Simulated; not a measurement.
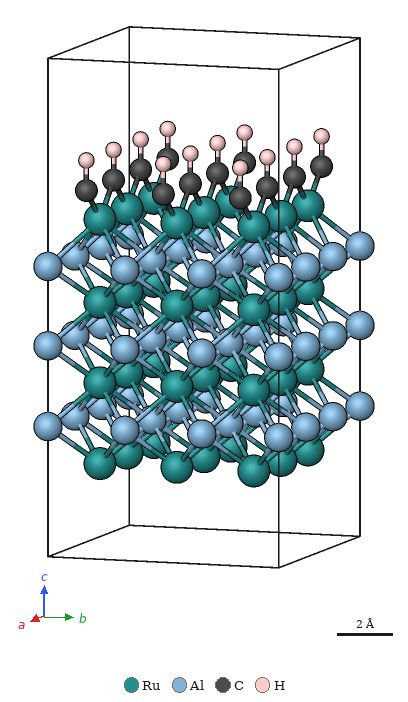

*The structure (ball-and-stick view of the 3 × 3 repeat of the cell, with the vacuum cut short, seen slightly off an axis). An atom can appear more than once, as a periodic image.*

# Al₃Ru₄HC: single-point calculation

The run: single-point calculation of Al₃Ru₄HC (slab, 9 atoms in the cell). Method and program: DFT, PBEsol, plane waves, PAW, no spin polarisation.

The structure derives from an entry of the Crystallography Open Database.

Input file
```yaml
crystal:
  lattice:
    - [2.9764078218, 0.0, 0.0]
    - [0.0, 2.9764078218, 0.0]
    - [0.0, 0.0, 29.0292234653]
  atoms:
    - { symbol: Ru, position: [0.5, 0.5, 0.2928083836] }
    - { symbol: Al, position: [0.0, 0.0, 0.3440740991] }
    - { symbol: Ru, position: [0.5, 0.5, 0.3953398145] }
    - { symbol: Al, position: [0.0, 0.0, 0.446588204] }
    - { symbol: Ru, position: [0.5, 0.5, 0.4973300335] }
    - { symbol: Al, position: [0.0, 0.0, 0.5472063878] }
    - { symbol: Ru, position: [0.5, 0.5, 0.602647154] }
    - { symbol: C, position: [0.0, 0.5, 0.6458640912] }
    - { symbol: H, position: [0.0, 0.5, 0.6841188306] }
basis:
  ecutwfc: "400 eV"
kpoints:
  mp_grid: { grid: [10, 10, 1] }
hamiltonian:
  xc: pbesol
scf:
  occupations: { method: gaussian, width: 0.1 }
output:
  forces: true
  eigenvalues: true
efield:
  axis: 3
  dipole_correction: true
  ramp_width: 0.04
```

Machine: 2 threads of Intel Xeon (Sapphire Rapids), 64 GiB of memory available, shared host.

Run as:
```bash
dft run input.yaml --threads 2 --pin off --max-ram 5120MiB --backend cpu --events-out ev --progress --plain --runs-dir out
```

What the program printed
```
Warning: basis.ecutwfc = 400 eV is below the records' recommended 420 eV, and the density's cutoff is lower with it unless basis.ecutrho_ratio is high enough to keep the records' density cutoff: compare with a run at a higher cutoff
Engine: dft, x86_64-unknown-linux-gnu
Pseudopotentials: kind: paw
Pseudopotential: Ru, paw, valence charge 16, recommended cutoff 420 eV (normal), Ru.paw
Pseudopotential: Al, paw, valence charge 3, recommended cutoff 420 eV (normal), Al.paw
Pseudopotential: C, paw, valence charge 4, recommended cutoff 420 eV (normal), C.paw
Pseudopotential: H, paw, valence charge 1, recommended cutoff 420 eV (normal), H.paw
Functional definition: PBEsol
  exchange = pbesol_x
  correlation = pbesol_c
Crystal: 9 atoms, lattice volume = 257.170 Å³
Basis set: ecut = 400 eV, 4619 PW (Γ), exchange–correlation on 40×40×384 points (8 copies of the dense FFT grid, shifted against one another)
Bands: 48, of which v1, the nominal top of the filled ones, is band 39 counted from 1 (38 counted from 0)
Symmetry: 4 space group operations
Space group: Pmm2 (ITA 25), of the structure as read, at distance tolerance 6.4e-5 Å
k-points: 36 of 100
Non-local potential: Ru, projectors of the file, l = 0: 3, l = 1: 2, l = 2: 2, l = 3: 1
Non-local potential: Al, projectors of the file, l = 0: 2, l = 1: 2, l = 2: 1
Non-local potential: C, projectors of the file, l = 0: 2, l = 1: 2, l = 2: 1
Non-local potential: H, projectors of the file, l = 0: 2, l = 1: 1
PAW form: soft (Blöchl's): semilocal exchange-correlation on the pseudo side does not see the compensation charge
PAW frozen core: Ru, regenerated for the run's functional, and the local potential with it (the file was generated under x = pbe(κ = 0.804, μ = 0.2195149727645171), c = pbe(β = 0.06672455060314922))
PAW frozen core: Al, regenerated for the run's functional, and the local potential with it (the file was generated under x = pbe(κ = 0.804, μ = 0.2195149727645171), c = pbe(β = 0.06672455060314922))
PAW frozen core: C, regenerated for the run's functional, and the local potential with it (the file was generated under x = pbe(κ = 0.804, μ = 0.2195149727645171), c = pbe(β = 0.06672455060314922))
PAW one-centre angular grid: Ru, 590 points (default); XC on 64 Gauss nodes
PAW one-centre angular grid: Al, 110 points (default); XC on 64 Gauss nodes
PAW one-centre angular grid: C, 110 points (default); XC on 64 Gauss nodes
PAW one-centre angular grid: H, 110 points (default); XC on 64 Gauss nodes
Initial density: superposition of atomic densities (neutral atoms: chi_scale 0, normalization atom), corrected by the library's trained network
Initial wavefunctions: pseudopotential atomic-orbital guess
Functional: x = pbesol(κ = 0.804, μ = 0.12345679012345678), c = pbesol(β = 0.046)
SCF iter   1: F=—  HF=-25101.531389 eV  |F-HF|=—  |Δ(HF+E_count)|=         —  Δρ=1.08e-2  dr2=2.91e0  ethr=1.77e-3  p=0.040 e·Å  D=2.84e-2 V/Å  ΔV_dip=-0.82 eV  dr2_dipole=9.66e-1  V_vac-E_F(+/−)=3.51/4.34 eV  ⟨swp⟩=9.0  Hψ=8281  notcnv=0  defer=2
efield: sawtooth ramp at fractional position 0.9685 (placed from the atoms, in the widest stretch of the axis that holds none; the zero of the levels goes with the place), width 0.0400; the density the first Hamiltonian is built on has a dipole p = 0.040 e·Å; the dipole correction subtracts the counter field D = 2.84e-2 V/Å, which shifts the + side's vacuum level by -0.82 eV against the − side's; the planar-averaged density in the ramp window peaks in size at 3.7e-5 e/Å³
preconditioner: auto → LDOS  [metal: Δε(μ)=0.021 eV  Ē_g=5.756 eV  σ=0.100 eV  W_gap=0.12  n_scr=48 (ndim 8)  ℏωp=15.7 eV  f_vac=0.532  D(μ)=6.26/eV (n_scr^D=18)  β→1.0]
SCF iter   2: F=—  HF=-25101.457285 eV  |F-HF|=—  |Δ(HF+E_count)|=   7.41e-2  Δρ=4.88e-3  dr2=7.68e-2  ethr=1.77e-3  p=0.011 e·Å  D=8.08e-3 V/Å  ΔV_dip=-0.23 eV  dr2_dipole=3.99e-4  V_vac-E_F(+/−)=4.30/4.53 eV  ⟨swp⟩=2.1  Hψ=2243  notcnv=0  defer=79
SCF iter   3: F=—  HF=-25101.452360 eV  |F-HF|=—  |Δ(HF+E_count)|=   4.92e-3  Δρ=2.26e-3  dr2=2.29e-2  ethr=9.85e-5  p=0.016 e·Å  D=1.14e-2 V/Å  ΔV_dip=-0.33 eV  dr2_dipole=1.70e-4  V_vac-E_F(+/−)=4.08/4.41 eV  ⟨swp⟩=2.4  Hψ=3167  notcnv=0  defer=81
SCF iter   4: F=—  HF=-25101.449699 eV  |F-HF|=—  |Δ(HF+E_count)|=   2.66e-3  Δρ=2.37e-4  dr2=5.22e-4  ethr=2.93e-5  p=0.016 e·Å  D=1.13e-2 V/Å  ΔV_dip=-0.33 eV  dr2_dipole=2.49e-5  V_vac-E_F(+/−)=4.11/4.44 eV  ⟨swp⟩=2.0  Hψ=2312  notcnv=0  defer=81
SCF iter   5: F=—  HF=-25101.449775 eV  |F-HF|=—  |Δ(HF+E_count)|=   7.64e-5  Δρ=1.12e-4  dr2=8.94e-5  ethr=6.69e-7  p=0.016 e·Å  D=1.14e-2 V/Å  ΔV_dip=-0.33 eV  dr2_dipole=4.72e-6  V_vac-E_F(+/−)=4.11/4.44 eV  ⟨swp⟩=2.2  Hψ=2818  notcnv=0  defer=81
SCF iter   6: F=—  HF=-25101.449593 eV  |F-HF|=—  |Δ(HF+E_count)|=   1.82e-4  Δρ=4.34e-5  dr2=1.90e-5  ethr=1.15e-7  p=0.016 e·Å  D=1.13e-2 V/Å  ΔV_dip=-0.33 eV  dr2_dipole=5.00e-7  V_vac-E_F(+/−)=4.11/4.44 eV  ⟨swp⟩=1.8  Hψ=2208  notcnv=0  defer=78
SCF iter   7: F=—  HF=-25101.449597 eV  |F-HF|=—  |Δ(HF+E_count)|=   3.68e-6  Δρ=1.42e-5  dr2=8.59e-7  ethr=2.44e-8  p=0.016 e·Å  D=1.13e-2 V/Å  ΔV_dip=-0.33 eV  dr2_dipole=3.82e-8  V_vac-E_F(+/−)=4.11/4.44 eV  ⟨swp⟩=2.1  Hψ=2103  notcnv=0  defer=78
SCF iter   8: F=—  HF=-25101.449597 eV  |F-HF|=—  |Δ(HF+E_count)|=   5.89e-7  Δρ=4.37e-6  dr2=1.02e-7  ethr=1.28e-10  p=0.016 e·Å  D=1.13e-2 V/Å  ΔV_dip=-0.33 eV  dr2_dipole=4.31e-10  V_vac-E_F(+/−)=4.11/4.44 eV  ⟨swp⟩=16.3  Hψ=9335  notcnv=0
SCF iter   9: F=-25101.449597 eV  HF=-25101.449597 eV  |F-HF|=5.16e-8  |Δ(HF+E_count)|=   8.28e-8  Δρ=1.49e-6  dr2=1.02e-8  ethr=1.28e-10  p=0.016 e·Å  D=1.13e-2 V/Å  ΔV_dip=-0.33 eV  dr2_dipole=1.34e-11  V_vac-E_F(+/−)=4.11/4.44 eV  ⟨swp⟩=6.0  Hψ=5911  notcnv=0
SCF 1 converged in 9 iterations: F = -25101.449597 eV  dr2 = 1.02e-8
  greatest PAW one-centre occupation: 0.999 electrons in one spin orbital (limit 2), on the Ru atom at site 0 (counted from 0), in its partial waves of l = 0
```

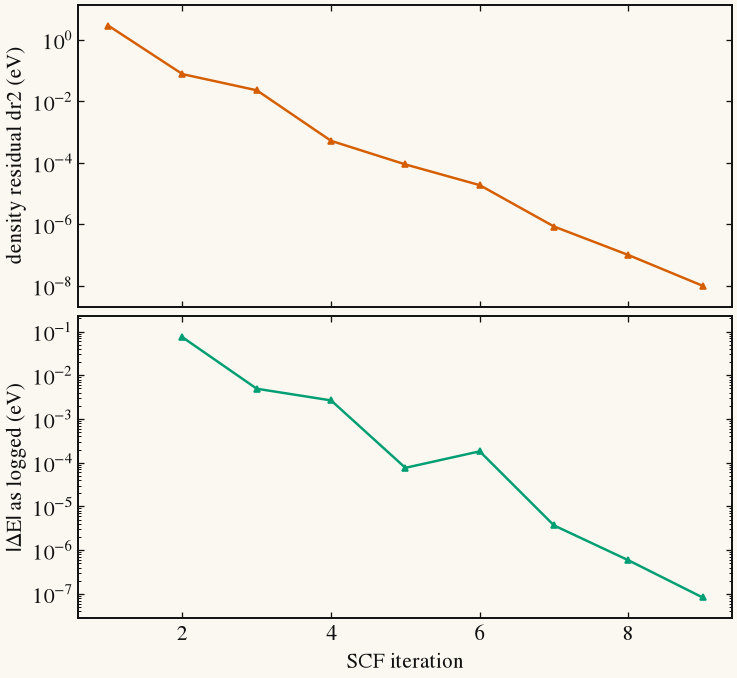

*Convergence of the self-consistent field: density residual dr2 and size of the energy change against the SCF iteration.*

The residual falls at every step.

```
SCF converged after 9 iterations
Free energy (F): -25101.449597 eV
Harris-Foulkes:  -25101.449597 eV  (|F-HF|=5.16e-8)
Internal energy: -25101.416600 eV  (E = F + TS)
E sigma→0 (E₀):  -25101.433099 eV
Entropy (-TS):   -0.032998 eV (-3.666 meV/atom)
Fermi energy:    3.960886 eV
Dipole field:    D = 0.011295 V/Å  (p = 0.016053 e·Å, saw-weighted, corrected)
Work function:   Φ+ = 4.1147 eV   Φ− = 4.4426 eV
Levels:          The Fermi level and band energies are counted from a zero that moves with the ramp; work functions are not
--- Per-component energies (eV) ---
  E_band       = -1421.968610
  E_kinetic    = 2238.165958
  E_local      = -109688.892328  (includes V_loc(G=0)·N_el)
  E_nonlocal   = 1445.790953
  E_hartree    = 53304.160201
  E_xc         = -932.701355
  E_vxc        = -1112.833535  (∫ρ·V_xc dr)
  E_paw        = -15061.531919  (= ΣΔE_a)
  E_vpaw       = -913.223157  (= ΣTr[D̂ρ^β])
  E_aug_tail   = -0.002161  (compensation charges beyond the density's cutoff)
  E_efield     = 0.000091  (sawtooth field / dipole correction)
  E_vefield    = 0.724482  (∫n·V_field dr)
  E_ewald      = 43592.502259
  E_core_change = 1.091702  (= ΣΔE_core)
  E_smearing   = -0.032998  (= −TS)
  E_closure    = -0.000000  (closes the sum)
  Σ components = -25101.449597   (vs F -25101.449597, Δ=0.00e0)
--- Forces (eV/Å), atoms counted from 1 ---
  atom   1  Ru     0.00000000     0.00000000     0.78351669
  atom   2  Al    -0.00000000     0.00000000    -0.34729188
  atom   3  Ru    -0.00000000     0.00000000    -0.43324845
  atom   4  Al    -0.00000000     0.00000000    -0.00126426
  atom   5  Ru    -0.00000000     0.00000000    -0.00579380
  atom   6  Al    -0.00000000     0.00000000    -0.00036730
  atom   7  Ru     0.00000000     0.00000000     0.01247687
  atom   8  C     -0.00000000     0.00000000    -0.00525307
  atom   9  H     -0.00000000     0.00000000    -0.00276360
  max |Σ_I F_I| component: 1.12e-5 eV/Å
--- Band table (eV; the first three rows and the last of 36) ---
  k-point 0: bands = ["-68.3280", "-67.8784", "-67.8072", "-67.7880", "-38.4533", "-38.3993", "-38.1064", "-38.0491", "-37.8851", "-37.8423", "-37.8351", "-37.8182", "-37.7679", "-37.7670", "-37.7307", "-37.7273", "-7.8644", "-5.5548", "-4.5572", "-3.2880", "-2.2689", "-1.0671", "0.0956", "0.3235", "0.4056", "0.5890", "0.7317", "0.8010", "1.2682", "2.3125", "2.5074", "2.6507", "2.9765", "3.2673", "3.3472", "3.8456", "3.9973", "4.0055", "4.0515", "4.1423", "4.2692", "4.6071", "6.1493", "6.3732", "7.0862", "7.5460", "8.1226", "8.2643"]
  k-point 1: bands = ["-68.3266", "-67.8768", "-67.8057", "-67.7864", "-38.4518", "-38.3974", "-38.1257", "-38.0467", "-37.8831", "-37.8563", "-37.8404", "-37.8164", "-37.7883", "-37.7661", "-37.7471", "-37.7291", "-7.7835", "-5.3693", "-4.3987", "-3.1877", "-2.1897", "-0.9334", "0.1657", "0.3925", "0.4284", "0.6724", "0.8457", "0.8775", "1.3662", "2.1002", "2.4037", "2.5434", "3.0097", "3.1487", "3.2909", "3.6752", "3.8435", "3.9456", "4.0337", "4.0692", "4.1877", "4.4517", "5.9840", "6.3245", "7.2999", "7.7120", "8.2319", "8.4526"]
  k-point 2: bands = ["-68.3227", "-67.8727", "-67.8017", "-67.7822", "-38.4476", "-38.3922", "-38.1759", "-38.0402", "-37.9116", "-37.8776", "-37.8437", "-37.8353", "-37.8116", "-37.7984", "-37.7613", "-37.7248", "-7.5614", "-4.8318", "-3.9512", "-2.9192", "-2.0352", "-0.5401", "0.3167", "0.4889", "0.4975", "0.7621", "1.0346", "1.1085", "1.6623", "1.6718", "2.1726", "2.5196", "2.6399", "3.1760", "3.3054", "3.3555", "3.3612", "3.5730", "3.6209", "4.0213", "4.1383", "4.5849", "5.4659", "6.4386", "7.6030", "8.1647", "8.4206", "8.4740"]
  k-point 35: bands = ["-68.2946", "-67.8453", "-67.7756", "-67.7546", "-38.6733", "-38.3512", "-38.2811", "-38.0276", "-38.0108", "-38.0004", "-37.9615", "-37.9603", "-37.9121", "-37.9087", "-37.8434", "-37.8018", "-6.2975", "-2.0850", "-1.5390", "-1.1399", "-1.1013", "-0.6078", "-0.5041", "0.0565", "0.1124", "0.3690", "0.4218", "1.1682", "1.3451", "1.5545", "2.5886", "2.7343", "3.1093", "4.0840", "4.1212", "4.1881", "4.6936", "4.9394", "5.4647", "5.5258", "5.6930", "5.9284", "6.2616", "6.4532", "7.3173", "7.7273", "8.2818", "8.4195"]
```

Results in brief

```json
{"quantity": "outcome", "value": "converged"}
{"quantity": "electrons treated", "value": "78"}
{"quantity": "free energy", "value": "−25101.4496 eV"}
{"quantity": "Fermi energy", "value": "3.961 eV"}
{"quantity": "gap on the k-point mesh", "value": "none (metallic)"}
{"quantity": "largest force (length of the vector)", "value": "0.784 eV/Å"}
{"quantity": "wall time", "value": "21 s (CPU time 40 s)"}
{"quantity": "peak memory", "value": "0.66 GiB"}
```

Settings chosen away from the usual ones: basis.ecutwfc set to 400 eV (from 420). These settings are looser than, or depart from, a standard set-up, so the numbers are not reference values for this system. Warnings of the run: the cutoff is below the recommended one.
